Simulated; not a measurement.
# K: vibrational heat capacity

K in the cubic space group Fm3̄m, with a = 6.579 Å. The phonons behind the curve were computed with PBEsol by linear response on a 4 × 4 × 4 mesh of wavevectors, at the computed lattice constants.

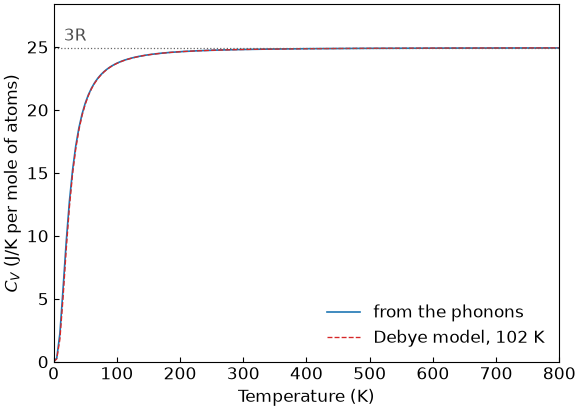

At 300 K the heat capacity is 24.8 J/K per mole of atoms, 99 % of the classical 3R = 24.9. It passes half of the classical value at 25 K. The highest phonon frequency is 81 cm⁻¹, which corresponds to 116 K: far below that temperature the stiffest modes are hardly excited. The dashed line is a Debye model with 102 K, taken from the second moment of the spectrum. It departs most near 15 K, where it is 0.7 J/K lower than the sum over the computed modes. The calculation is harmonic and at constant volume, so a measured heat capacity at constant pressure lies somewhat higher at high temperature.

K normally takes another structure (Im3̄m).

Cost of the run (DFPT phonons, PBEsol, K, 1 atom, k-mesh 12×12×12, cutoff 420 eV, q-mesh 4×4×4): 71 s of wall time on 4 threads of Arm Neoverse V2, shared host.
